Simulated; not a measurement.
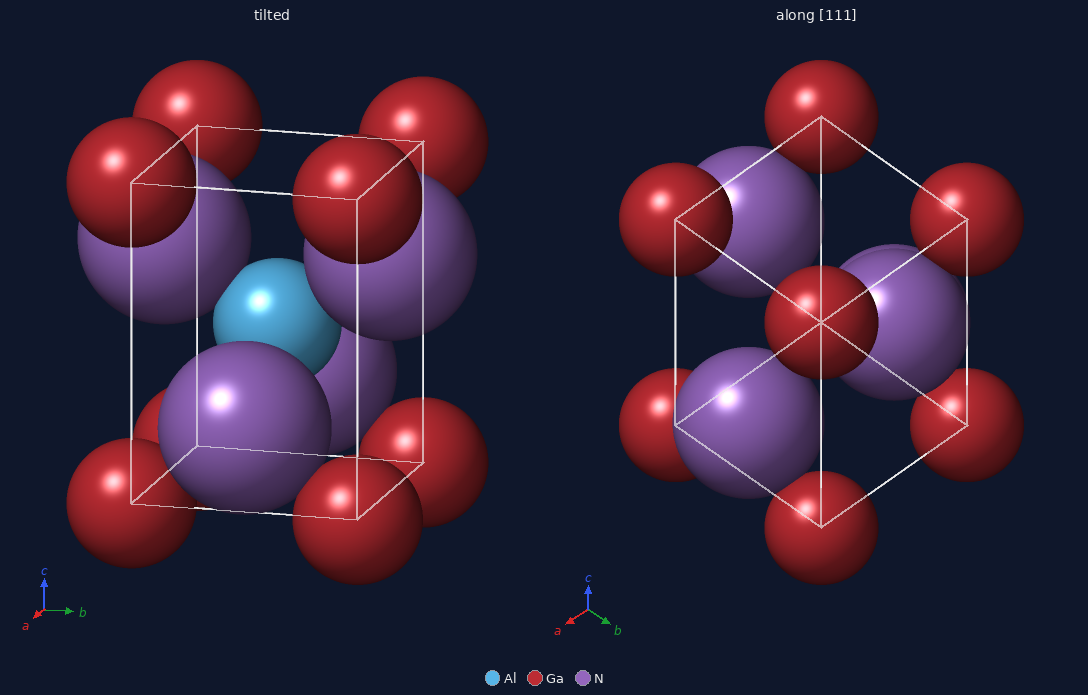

Crystal structure, space-filling style, seen slightly off an axis and along [111]. The lines enclose the conventional unit cell; boundary atoms appear with their images.

Caption:

- The material is AlGaN2.
- The symmetry is that of P-4m2 (No. 115), on a primitive tetragonal lattice.
- The cell has 4 atoms, namely 1 Al, 1 Ga, 2 N.
- About every Al there are four N in a tetrahedral arrangement. Ga is linked to four N in a tetrahedral arrangement. The coordination shell of N holds two Al and two Ga in a tetrahedral arrangement.

The starting point was a structure listed in the Materials Project, with elements exchanged, so it need not be a known form of the compound. Earlier steps of the study, as a rule a relaxation of our own, may have changed the cell and positions, so they can lie some per cent off the listed ones. A calculation with the program used it as input.

Cost: the run behind this (8 atoms in its input, 2 SCF iterations) took 79 s of wall time on one thread of Intel Xeon at 2.5 GHz (Skylake/Cascade Lake), with a peak memory of 0.57 GiB. The host was shared with other jobs. The program was a development build.
